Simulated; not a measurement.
# The hydrogen interstitial H_i (bond centre, by F) in YF3 (Pnma) at charge 0

Aim: the structure, spin and electronic states of H_i (bond centre, by F) in YF3 (Pnma) with charge 0. The model is a cell of 64 host atoms with 1 H put in.

Calculated with an electronic-structure code; plane-wave PAW DFT, r2SCAN, PBEsol and LDA; relaxation and single points of a defect supercell.

## (1) Set-up

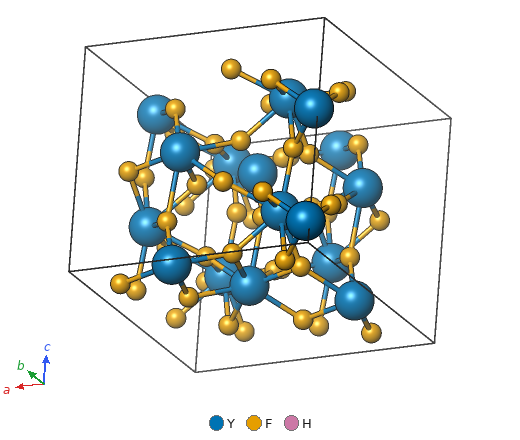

The cell as given, from a free direction (yttrium blue, fluorine orange, hydrogen pink). H lies hidden behind other atoms in this view.

The cell holds 65 atoms: 16 Y, 48 F and 1 H. Its edges and angles: a = 9.367 Å, b = 9.367 Å, c = 8.755 Å, α = 90.0°, β = 90.0°, γ = 85.8°. It derives from YF3 (space group Pnma). Nearest the centre at fractional (0.402, 0.348, 0.662): H65 at 0.00 Å, F51 at 1.15 Å, Y37 at 1.15 Å, F58 at 2.28 Å, F41 at 2.28 Å, F47 at 2.30 Å, F63 at 2.30 Å, F56 at 2.72 Å.

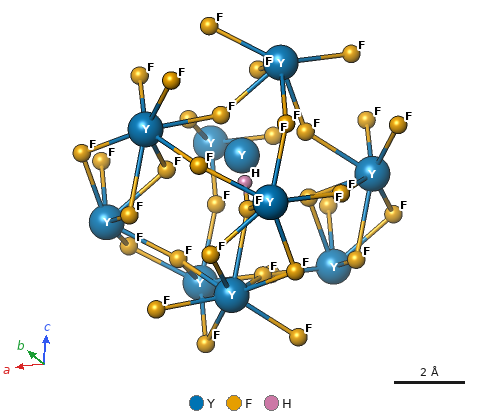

The atoms within 5 Å of the centre.

The host's dielectric constants go in as inputs: (2.81, 2.74, 2.67) for the electrons alone, (10.69, 10.35, 16.22) with the ions, computed on the host (DFPT, PBEsol).

The cell's shortest repeat is 8.8 Å.

The total moment is held at 1 μB.

## (2) Geometry, r2SCAN

Each atom starts 0.05 Å or so off its site in a random direction: a symmetric start keeps its symmetry, and would miss off-centre moves and Jahn–Teller distortions. Forces are taken at the zone centre alone. The electron count is odd, so at least one spin is unpaired; this run locks the moment at 1 μB.

File q0_M1.relax/input.yaml:

```yaml
crystal:
  lattice:
    - [6.37501595, 6.86314393, 0.0]
    - [-6.37501595, 6.86314393, 0.0]
    - [0.0, 0.0, 8.75472321]
  atoms:
    - { symbol: "Y", position: [0.19056801, 0.55943199, 0.46906207] }
    - { symbol: "Y", position: [0.69056801, 0.05943199, 0.46906207] }
    - { symbol: "Y", position: [0.05943199, 0.19056801, 0.21906207] }
    - { symbol: "Y", position: [0.55943199, 0.69056801, 0.21906207] }
    - { symbol: "Y", position: [0.44056801, 0.30943199, 0.28093793] }
    - { symbol: "Y", position: [0.94056801, 0.80943199, 0.28093793] }
    - { symbol: "Y", position: [0.30943199, 0.94056801, 0.03093793] }
    - { symbol: "Y", position: [0.80943199, 0.44056801, 0.03093793] }
    - { symbol: F, position: [0.30105187, 0.13576793, 0.1897526] }
    - { symbol: F, position: [0.80105187, 0.63576793, 0.1897526] }
    - { symbol: F, position: [0.44894813, 0.11423207, 0.4397526] }
    - { symbol: F, position: [0.94894813, 0.61423207, 0.4397526] }
    - { symbol: F, position: [0.36423207, 0.69894813, 0.0602474] }
    - { symbol: F, position: [0.86423207, 0.19894813, 0.0602474] }
    - { symbol: F, position: [0.38576793, 0.55105187, 0.3102474] }
    - { symbol: F, position: [0.88576793, 0.05105187, 0.3102474] }
    - { symbol: F, position: [0.38629939, 0.86370061, 0.29414956] }
    - { symbol: F, position: [0.88629939, 0.36370061, 0.29414956] }
    - { symbol: F, position: [0.36370061, 0.38629939, 0.04414956] }
    - { symbol: F, position: [0.86370061, 0.88629939, 0.04414956] }
    - { symbol: F, position: [0.13629939, 0.11370061, 0.45585044] }
    - { symbol: F, position: [0.63629939, 0.61370061, 0.45585044] }
    - { symbol: F, position: [0.11370061, 0.63629939, 0.20585044] }
    - { symbol: F, position: [0.61370061, 0.13629939, 0.20585044] }
    - { symbol: F, position: [0.11423207, 0.94894813, 0.1897526] }
    - { symbol: F, position: [0.61423207, 0.44894813, 0.1897526] }
    - { symbol: F, position: [0.13576793, 0.80105187, 0.4397526] }
    - { symbol: F, position: [0.63576793, 0.30105187, 0.4397526] }
    - { symbol: F, position: [0.05105187, 0.38576793, 0.0602474] }
    - { symbol: F, position: [0.55105187, 0.88576793, 0.0602474] }
    - { symbol: F, position: [0.19894813, 0.36423207, 0.3102474] }
    - { symbol: F, position: [0.69894813, 0.86423207, 0.3102474] }
    - { symbol: "Y", position: [0.19056801, 0.55943199, 0.96906207] }
    - { symbol: "Y", position: [0.69056801, 0.05943199, 0.96906207] }
    - { symbol: "Y", position: [0.05943199, 0.19056801, 0.71906207] }
    - { symbol: "Y", position: [0.55943199, 0.69056801, 0.71906207] }
    - { symbol: "Y", position: [0.44056801, 0.30943199, 0.78093793] }
    - { symbol: "Y", position: [0.94056801, 0.80943199, 0.78093793] }
    - { symbol: "Y", position: [0.30943199, 0.94056801, 0.53093793] }
    - { symbol: "Y", position: [0.80943199, 0.44056801, 0.53093793] }
    - { symbol: F, position: [0.30105187, 0.13576793, 0.6897526] }
    - { symbol: F, position: [0.80105187, 0.63576793, 0.6897526] }
    - { symbol: F, position: [0.44894813, 0.11423207, 0.9397526] }
    - { symbol: F, position: [0.94894813, 0.61423207, 0.9397526] }
    - { symbol: F, position: [0.36423207, 0.69894813, 0.5602474] }
    - { symbol: F, position: [0.86423207, 0.19894813, 0.5602474] }
    - { symbol: F, position: [0.38576793, 0.55105187, 0.8102474] }
    - { symbol: F, position: [0.88576793, 0.05105187, 0.8102474] }
    - { symbol: F, position: [0.38629939, 0.86370061, 0.79414956] }
    - { symbol: F, position: [0.88629939, 0.36370061, 0.79414956] }
    - { symbol: F, position: [0.36370061, 0.38629939, 0.54414956] }
    - { symbol: F, position: [0.86370061, 0.88629939, 0.54414956] }
    - { symbol: F, position: [0.13629939, 0.11370061, 0.95585044] }
    - { symbol: F, position: [0.63629939, 0.61370061, 0.95585044] }
    - { symbol: F, position: [0.11370061, 0.63629939, 0.70585044] }
    - { symbol: F, position: [0.61370061, 0.13629939, 0.70585044] }
    - { symbol: F, position: [0.11423207, 0.94894813, 0.6897526] }
    - { symbol: F, position: [0.61423207, 0.44894813, 0.6897526] }
    - { symbol: F, position: [0.13576793, 0.80105187, 0.9397526] }
    - { symbol: F, position: [0.63576793, 0.30105187, 0.9397526] }
    - { symbol: F, position: [0.05105187, 0.38576793, 0.5602474] }
    - { symbol: F, position: [0.55105187, 0.88576793, 0.5602474] }
    - { symbol: F, position: [0.19894813, 0.36423207, 0.8102474] }
    - { symbol: F, position: [0.69894813, 0.86423207, 0.8102474] }
    - { symbol: H, position: [0.402248, 0.347752, 0.66232] }
  host:
    repeats: [1, 1, 2]
    atoms:
      - { symbol: "Y", position: [0.19056801, 0.55943199, 0.93812415] }
      - { symbol: "Y", position: [0.69056801, 0.05943199, 0.93812415] }
      # ... 30 more atoms of the perfect host
basis:
  ecutwfc: 500
  xc_grid: 2
hamiltonian:
  xc: r2scan
kpoints:
  mp_grid: { grid: [1, 1, 1] }
magnetization:
  spin_polarized: true
  initial_magnetization: 1
  spin_locking: { lock_magnetization: hard }
scf:
  occupations: { method: fixed }
  max_iter: 60
output:
  forces: true
  charged_corrections:
    epsilon: [2.81, 2.74, 2.67]
    static_epsilon: [10.69, 10.35, 16.22]
    defect_position: [0.402248, 0.347752, 0.66232]
relax:
  f_tol: 0.02
  max_steps: 80
  random_displacement: { amplitude: 0.05, seed: 4106 }
checkpoint:
  write: "../q0_M1.relax.run"
  compress: false
  write_wavefunctions: true
  write_every: 100000
```

Started as:

```
$ dft run input.yaml --threads 4 --pin off --max-ram 6594MiB --backend cpu --events-out ev --progress --plain --runs-dir out
```

Numbers of over 12 decimals in the logs are rounded to 6 here.

Output:

```text
[... repeated set-up lines and file paths are left out, and long positions are rounded to six places ...]
Warning: This run holds its total moment fixed (magnetization.spin_locking.lock_magnetization: hard) and mixes its density by anderson or broyden (scf.mixing.algorithm, typed or taken by auto). [...]
Engine: dft, aarch64-unknown-linux-gnu
Pseudopotentials: kind: paw
Pseudopotential: Y, paw, valence charge 11, recommended cutoff 500 eV (meta_gga), Y.paw
Pseudopotential: F, paw, valence charge 7, recommended cutoff 500 eV (meta_gga), F.paw
Pseudopotential: H, paw, valence charge 1, recommended cutoff 500 eV (meta_gga), H.paw
Functional definition: r2SCAN
  parameter k0 = 0.174
  parameter k1 = 0.065
  parameter a1 = 4.9479
  exchange = r2scan_x(k0 = k0, k1 = k1, a1 = a1)
  correlation = r2scan_c
Crystal: 65 atoms, lattice volume = 766.085 Å³
Basis set: ecut = 500 eV, 19437 PW (Γ), exchange–correlation on 144×144×128 points (8 copies of the dense FFT grid, shifted against one another)
Bands: 322, of which v1, the nominal top of the filled ones, is band 257 counted from 1 (256 counted from 0)
Symmetry: 1 space group operations
k-points: 1
Non-local potential: Y, projectors of the file, l = 0: 3, l = 1: 2, l = 2: 2, l = 3: 1
Non-local potential: F, projectors of the file, l = 0: 2, l = 1: 2, l = 2: 1
Non-local potential: H, projectors of the file, l = 0: 2, l = 1: 1
PAW form: soft (Blöchl's): semilocal exchange-correlation on the pseudo side does not see the compensation charge
PAW frozen core: Y, regenerated for the run's functional (the file was generated under x = pbe(κ = 0.804, μ = 0.219515), c = pbe(β = 0.066725))
PAW frozen core: F, regenerated for the run's functional (the file was generated under x = pbe(κ = 0.804, μ = 0.219515), c = pbe(β = 0.066725))
PAW one-centre angular grid: Y, 590 points (default); XC on 160 Gauss nodes
PAW one-centre angular grid: F, 302 points (default); XC on 160 Gauss nodes
PAW one-centre angular grid: H, 302 points (default); XC on 160 Gauss nodes
Initial density: superposition of atomic densities (chi_scale 0.1, normalization cell, long waves kept (reshape's long-wave potential 0.06 eV rms))
Starting moments: Σ|m| = 1 μB on 65 of 65 sites
Initial wavefunctions: pseudopotential atomic-orbital guess
Functional: x = r2scan, c = r2scan; τ floored in thin density (d = 2e-4 eV/Å³)
SCF iter   1: F=—  HF=-100787.716613 eV  |F-HF|=—  |Δ(HF+E_count)|=         —  Δρ=4.24e-2 (↑4.24e-2 ↓3.99e-2)  dr2=4.87e1  dr2_τ=7.12e-1  dr2_m=4.17e-1  M=1.000 μB ∫|m|=1.099 μB  β_m=1.20  ethr=3.10e-3  ⟨swp⟩=5.0  Hψ=2140  notcnv=0  defer=126
preconditioner: auto → Resta (q_TF=auto, 2.552 Å⁻¹)  ε∞=3.8  [insulator: Δε(μ)=1.777 eV  Ē_g=17.408 eV  n_scr=218 (ndim 8)  ℏωp=29.4 eV  f_vac=0.000  ε∞_Penn≈3.8]
spin=Collinear: Resta preconditioning applied to the charge; magnetization (m = ρ↑ − ρ↓) channel mixes plain (no charge-response kernel on spin).
SCF iter   2: F=—  HF=-100779.367317 eV  |F-HF|=—  |Δ(HF+E_count)|=    8.35e0  Δρ=2.22e-2 (↑2.22e-2 ↓2.15e-2)  dr2=1.73e1  dr2_τ=2.27e-1  dr2_m=2.48e-2  M=1.000 μB ∫|m|=1.141 μB  β_m=1.20  ethr=3.10e-3  ⟨swp⟩=3.0  Hψ=1212  notcnv=0  defer=123  κ⁻¹=1.0e0(r=1)
SCF iter   3: F=—  HF=-100775.731915 eV  |F-HF|=—  |Δ(HF+E_count)|=    3.64e0  Δρ=1.07e-2 (↑1.05e-2 ↓1.07e-2)  dr2=4.65e0  dr2_τ=3.55e-2  dr2_m=9.36e-3  M=1.000 μB ∫|m|=1.096 μB  β_m=1.20  ethr=3.10e-3  ⟨swp⟩=3.5  Hψ=1121  notcnv=0  defer=127  κ⁻¹=8.4e-2(r=2)
SCF iter   4: F=—  HF=-100774.914435 eV  |F-HF|=—  |Δ(HF+E_count)|=   8.17e-1  Δρ=4.78e-3 (↑4.75e-3 ↓4.78e-3)  dr2=8.10e-1  dr2_τ=8.21e-3  dr2_m=4.43e-3  M=1.000 μB ∫|m|=1.068 μB  β_m=1.20  ethr=9.07e-4  ⟨swp⟩=3.0  Hψ=1476  notcnv=0  defer=126  κ⁻¹=2.4e-2(r=3)
SCF iter   5: F=—  HF=-100774.808098 eV  |F-HF|=—  |Δ(HF+E_count)|=   1.06e-1  Δρ=2.71e-3 (↑2.62e-3 ↓2.71e-3)  dr2=1.48e-1  dr2_τ=3.59e-3  dr2_m=1.05e-3  M=1.000 μB ∫|m|=1.062 μB  β_m=1.20  ethr=1.58e-4  ⟨swp⟩=3.0  Hψ=1126  notcnv=0  defer=127  κ⁻¹=2.2e-3(r=4)
SCF iter   6: F=—  HF=-100774.822026 eV  |F-HF|=—  |Δ(HF+E_count)|=   1.39e-2  Δρ=1.50e-3 (↑1.50e-3 ↓1.48e-3)  dr2=4.69e-2  dr2_τ=1.03e-3  dr2_m=6.60e-4  M=1.000 μB ∫|m|=1.065 μB  β_m=1.20  ethr=2.89e-5  ⟨swp⟩=3.5  Hψ=1011  notcnv=0  defer=127  κ⁻¹=1.2e-3(r=5)
SCF iter   7: F=—  HF=-100774.827911 eV  |F-HF|=—  |Δ(HF+E_count)|=   5.88e-3  Δρ=4.05e-4 (↑4.05e-4 ↓3.67e-4)  dr2=3.52e-3  dr2_τ=1.11e-4  dr2_m=7.19e-5  M=1.000 μB ∫|m|=1.063 μB  β_m=1.20  ethr=9.14e-6  ⟨swp⟩=3.5  Hψ=1024  notcnv=0  defer=127  κ⁻¹=2.0e-4(r=6)
SCF iter   8: F=—  HF=-100774.830995 eV  |F-HF|=—  |Δ(HF+E_count)|=   3.08e-3  Δρ=2.63e-4 (↑2.58e-4 ↓2.63e-4)  dr2=1.01e-3  dr2_τ=4.56e-5  dr2_m=1.21e-6  M=1.000 μB ∫|m|=1.062 μB  β_m=1.20  ethr=6.87e-7  ⟨swp⟩=2.0  Hψ=1139  notcnv=0  defer=127  κ⁻¹=1.5e-5(r=7)
SCF iter   9: F=—  HF=-100774.831712 eV  |F-HF|=—  |Δ(HF+E_count)|=   7.17e-4  Δρ=1.32e-4 (↑1.32e-4 ↓1.31e-4)  dr2=2.63e-4  dr2_τ=1.09e-5  dr2_m=9.14e-7  M=1.000 μB ∫|m|=1.062 μB  β_m=1.20  ethr=1.97e-7  ⟨swp⟩=2.0  Hψ=891  notcnv=0  defer=127  κ⁻¹=4.7e-6(r=8)
[...]
relax step  10: F+E_penalty+E_count = -100784.71485414 eV  Δ(F+E_penalty+E_count) = -1.399e-1 eV  max|allowed force component| = 2.417e-1 eV/Å  Δτ_max = 0.2000 Å  (7 SCF iters, dr2 threshold 4.56e-5 eV, accepted)
relax step  11: F+E_penalty+E_count = -100784.74371566 eV  Δ(F+E_penalty+E_count) = -2.886e-2 eV  max|allowed force component| = 5.926e-2 eV/Å  Δτ_max = 0.0966 Å  (7 SCF iters, dr2 threshold 2.68e-5 eV, accepted)
relax step  12: F+E_penalty+E_count = -100784.74485739 eV  Δ(F+E_penalty+E_count) = -1.142e-3 eV  max|allowed force component| = 4.480e-2 eV/Å  Δτ_max = 0.0149 Å  (8 SCF iters, accepted)
[...]
relax step  13: F+E_penalty+E_count = -100784.74527714 eV  Δ(F+E_penalty+E_count) = -4.197e-4 eV  max|allowed force component| = 9.485e-3 eV/Å  Δτ_max = 0.0049 Å  (7 SCF iters, accepted)
NSCF: frozen V_eff on 1 k-points
the band table was solved once a step of the walk had ended and its energy, with any forces and stress, was formed, with the checks that follow a solve (2633 applications of the Hamiltonian). They found nothing against the state; [...]
iter 1 solved again at ethr=9.14e-12 eV; its pass at ethr=3.10e-3 eV (dr2=4.69e-8 eV) is discarded
SCF iter   1: F=—  HF=-100784.745277 eV  |F-HF|=—  |Δ(HF+E_count)|=         —  Δρ=1.63e-6 (↑1.63e-6 ↓1.54e-6)  dr2=4.68e-8  dr2_τ=1.74e-9  dr2_m=3.02e-10  M=1.000 μB ∫|m|=1.069 μB  β_m=1.20  ethr=9.14e-12  ⟨swp⟩=1.0  Hψ=1792  notcnv=0
SCF iter   2: F=-100784.745277 eV  HF=-100784.745277 eV  |F-HF|=7.61e-9  |Δ(HF+E_count)|=   1.15e-8  Δρ=1.11e-6 (↑1.10e-6 ↓1.11e-6)  dr2=2.59e-8  dr2_τ=8.21e-10  dr2_m=7.09e-12  M=1.000 μB ∫|m|=1.069 μB  ethr=9.13e-12  ⟨swp⟩=3.0  Hψ=1181  notcnv=0
SCF 14 converged in 2 iterations: F = -100784.745277 eV  dr2 = 2.59e-8
NSCF: frozen V_eff on 1 k-points
the band table was solved once a step of the walk had ended and its energy, with any forces and stress, was formed, with the checks that follow a solve (1791 applications of the Hamiltonian). They found nothing against the state; [...]
SCF converged after 2 iterations
Stability not checked: this state was not tested for a lower state beside it, because the mixer in use, unlike msr1, does not test its closes by its own steps (another_mixer; see scf.mixing.algorithm and scf.lower_state_search)
Magnetization: 1.0000 μB (257.0000 up, 256.0000 down)
Absolute magnetization: 1.0694 μB (∫|ρ↑−ρ↓|, with the PAW one-centre terms)
Spin contamination: 0.0031 ħ² per cell (⟨S²⟩ above its minimum at these occupations)
Per-site moments (μB) at R_I (Å): [(0.00243326, 0.916165), (-0.000815439, 0.939744), (1.2770807657360475e-5, 0.943091), [... 62 left out ...]
Free energy (F): -100784.745277 eV
Harris-Foulkes:  -100784.745277 eV  (|F-HF|=7.61e-9)
Internal energy: -100784.745277 eV  (E = F + TS)
E sigma→0 (E₀):  -100784.745277 eV
Fermi energy:    7.613710 (↑ 7.613710, ↓ 4.986916) eV
--- Per-component energies (eV) ---
  E_band       = -3039.847625
  E_kinetic    = 14917.411778
  E_local      = -32926.844631  (includes V_loc(G=0)·N_el)
  E_nonlocal   = 4278.938637
  E_hartree    = 11708.408416
  E_xc         = -6548.538000
  E_vxc        = -9199.042245  (∫ρ·V_xc dr)
  E_paw        = -55213.988214  (= ΣΔE_a)
  E_vpaw       = -4126.716063  (= ΣTr[D̂ρ^β])
  E_aug_tail   = 0.049830  (compensation charges beyond the density's cutoff)
  E_vtau       = 599.538061  (kinetic-family band-sum trace: ∫τ·v_τ [+ j·A + Jᵃ·Aᵃ] dr)
  E_ewald      = -36996.213047
  E_core_change = -3.970048  (= ΣΔE_core)
  E_smearing   = -0.000000  (= −TS)
  E_closure    = -0.000000  (closes the sum)
  Σ components = -100784.745277   (vs F -100784.745277, Δ=0.00e0)
--- Forces (eV/Å), atoms counted from 1 ---
  atom   1  Y      0.00117497    -0.00006873     0.00005487
  atom   2  Y      0.00108387    -0.00042580     0.00008305
  [... 8 atoms left out ...]
  atom  11  F      0.00008624    -0.00093709    -0.00074373
  [... 16 atoms left out ...]
  atom  28  F      0.00001634     0.00138733    -0.00041434
  [... 8 atoms left out ...]
  atom  37  Y     -0.00965519     0.00027040    -0.00256790
  [... 3 atoms left out ...]
  atom  41  F      0.00029998     0.00003622    -0.00014068
  [... 5 atoms left out ...]
  atom  47  F      0.00030435     0.00077136     0.00079261
  [... 3 atoms left out ...]
  atom  51  F      0.00108239     0.00039137     0.00092354
  [... 4 atoms left out ...]
  atom  56  F      0.00294991     0.00017466     0.00105068
  [... 1 atom left out ...]
  atom  58  F      0.00039422    -0.00008184    -0.00031183
  [... 4 atoms left out ...]
  atom  63  F      0.00036775    -0.00049001     0.00072301
  [... 1 atom left out ...]
  atom  65  H     -0.00171932     0.00028434    -0.00285774
  max |Σ_I F_I| component: 1.40e-2 eV/Å
--- Band table (eV) ---
  k-point 0 ↑: bands = ["-34.9042", "-34.8850", "-34.7975", "-34.7849", [... 314 left out ...] "15.7379", "15.7520", "15.8008", "15.8138"]
  k-point 0 ↓: bands = ["-34.9053", "-34.8861", "-34.7971", "-34.7848", [... 314 left out ...] "15.7437", "15.7560", "15.8125", "15.9075"]
--- Relaxed structure (13 steps of the walk, 13 accepted, 0 SCFs on fresh bases) ---
  F+E_penalty+E_count = -100784.74527714 eV   max|allowed force component| = 9.485e-3 eV/Å
  atoms:
    - { symbol: Y, position: [0.187646, 0.563356, 0.468565] }
    - { symbol: Y, position: [0.691493, 0.059540, 0.471979] }
    [... 8 atoms left out ...]
    - { symbol: F, position: [0.447640, 0.109565, 0.430175] }
    [... 16 atoms left out ...]
    - { symbol: F, position: [0.641396, 0.303364, 0.430268] }
    [... 8 atoms left out ...]
    - { symbol: Y, position: [0.437038, 0.313990, 0.791271] }
    [... 3 atoms left out ...]
    - { symbol: F, position: [0.301595, 0.138914, 0.690271] }
    [... 5 atoms left out ...]
    - { symbol: F, position: [0.384121, 0.554902, 0.814125] }
    [... 3 atoms left out ...]
    - { symbol: F, position: [0.352588, 0.398432, 0.550191] }
    [... 4 atoms left out ...]
    - { symbol: F, position: [0.625773, 0.125308, 0.719751] }
    [... 1 atom left out ...]
    - { symbol: F, position: [0.612070, 0.449399, 0.690265] }
    [... 4 atoms left out ...]
    - { symbol: F, position: [0.196123, 0.366896, 0.814130] }
    [... 1 atom left out ...]
    - { symbol: H, position: [0.504489, 0.246094, 0.573359] }
```

It took 3.8 min on 4 threads of Arm Neoverse V2, shared host; peak memory 2.3 GiB; 15 min of CPU time.

Step by step:

| step | energy less that of the first step (eV) | largest force component (eV/Å) |
| --- | --- | --- |
| 1 | 0.0000 | 28.2731 |
| 2 | -5.9985 | 10.9135 |
| 3 | -8.5122 | 2.4218 |
| 4 | -8.9719 | 0.4641 |
| 5 | -9.1042 | 0.6225 |
| 6 | -9.2582 | 0.5681 |
| 7 | -9.4220 | 0.5399 |
| 8 | -9.5894 | 0.4652 |
| 9 | -9.7431 | 0.3151 |
| 10 | -9.8829 | 0.2417 |
| 11 | -9.9118 | 0.0593 |
| 12 | -9.9129 | 0.0448 |
| 13 | -9.9134 | 0.0095 |

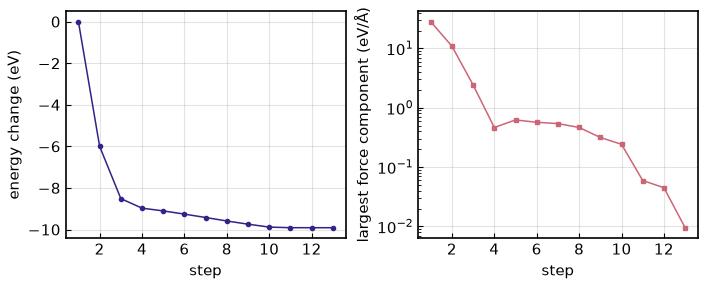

Energy and largest force along the relaxation.

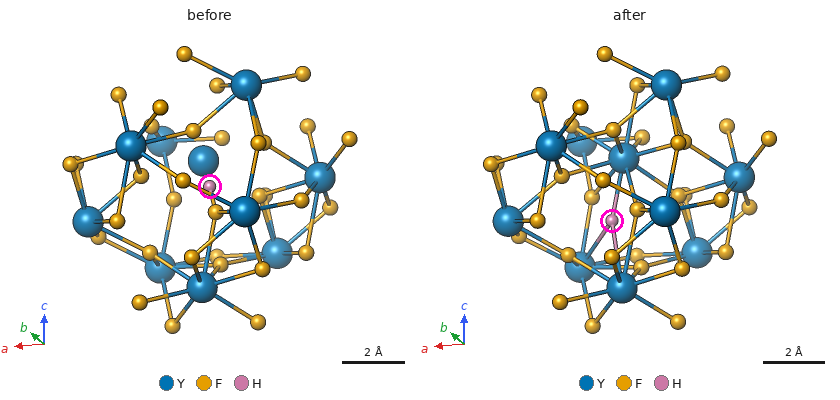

Before and after: the atoms that start within 5 Å of the centre. H65, which moves most, is ringed if it is among them.

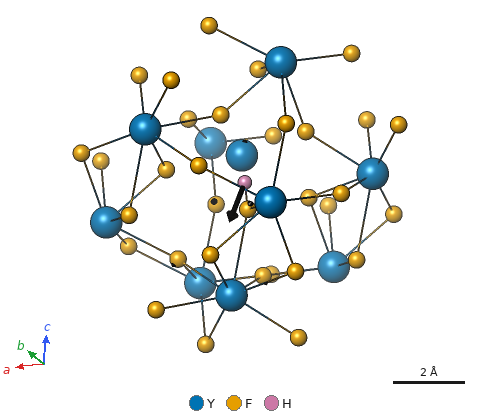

Displacements in the relaxation from the typed sites near the centre, scaled, the mean shift taken out; the longest in the cell stands for 1.52 Å.

The atoms that moved most (Å, from the sites as typed, ahead of the random displacement, the mean shift of all atoms taken out):

| atom | dx | dy | dz | length |
| --- | --- | --- | --- | --- |
| H65 | 1.300 | -0.003 | -0.779 | 1.516 |
| F56 | 0.147 | 0.000 | 0.121 | 0.191 |
| F51 | -0.148 | 0.000 | 0.052 | 0.157 |
| Y37 | -0.051 | 0.000 | 0.090 | 0.104 |
| F11 | 0.022 | -0.048 | -0.084 | 0.099 |
| F28 | 0.021 | 0.048 | -0.084 | 0.098 |
| F47 | -0.035 | 0.008 | 0.033 | 0.049 |
| F63 | -0.035 | -0.008 | 0.033 | 0.049 |

The largest force component ends at 0.0095 eV/Å, within the tolerance of 0.02 eV/Å. The energy fell by 9.91 eV, counted from the randomly displaced start.

Neighbours of H65 at the end:

| atom | distance (Å) |
| --- | --- |
| F11 | 1.895 |
| F28 | 1.898 |
| F51 | 1.950 |
| F56 | 2.006 |
| Y37 | 2.094 |
| F41 | 2.439 |
| F58 | 2.444 |
| Y2 | 2.541 |

(Continued in part 2 of 2.)

[Logs are printed without paths, hosts, clocks, repeated set-up lines and the standing remarks that a program may print on its own settings, such as how far it seeks lower states.]

[Hosts, paths, dates, database ids (printed as entryN), source tags and the programs' standing remarks are cut or masked in the printed files.]

[A defect's name tells the site on which it was built; relaxed atoms can leave that site.]

[For some hosts the program warned that the k-mesh of the response run may be too coarse for force constants and the static dielectric constant; such warnings are not shown here.]
